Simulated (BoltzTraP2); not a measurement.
# NaLaS₂: Seebeck coefficient across the gap

NaLaS₂ in the trigonal space group R3̄m, with a = 4.152 Å and c = 19.159 Å. Bands from the unnamed code with LDA, interpolated and summed by BoltzTraP2 with a constant relaxation time.

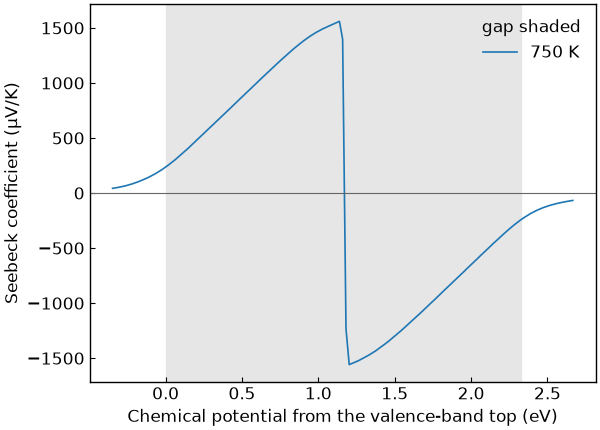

At 750 K S reaches 1560 µV/K on the hole side of the gap and −1558 µV/K on the electron side. It passes through zero at 1.17 eV, where the parts of holes and electrons cancel, close to the middle of the gap. The rule of Goldsmid and Sharp, E_g ≈ 2e|S|T at the largest |S|, gives 2.34 eV; the gap of these bands is 2.33 eV. LDA tends to make gaps too small, and the peaks with them. Whether NaLaS₂ takes this structure at room conditions isn't tested here.

Values given without a source come from calculations.

Wall times in the study that this comes from, which may hold more runs than are used here (LDA, NaLaS2, 4 atoms), all on 2 threads of Arm Neoverse V2, shared host:

| program | run | k-mesh | cutoff | dense mesh | wall time |
| --- | --- | --- | --- | --- | --- |
| unnamed code | cell relaxation | 9×9×9 | 420 eV | – | 8.1 s |
| unnamed code | SCF, dense-mesh levels and bands, from a saved state | 9×9×9 | 420 eV | 18×18×18 | 19 s |
| BoltzTraP2 | BoltzTraP2 interpolation and integration | – | – | 18×18×18 | 9.3 s |
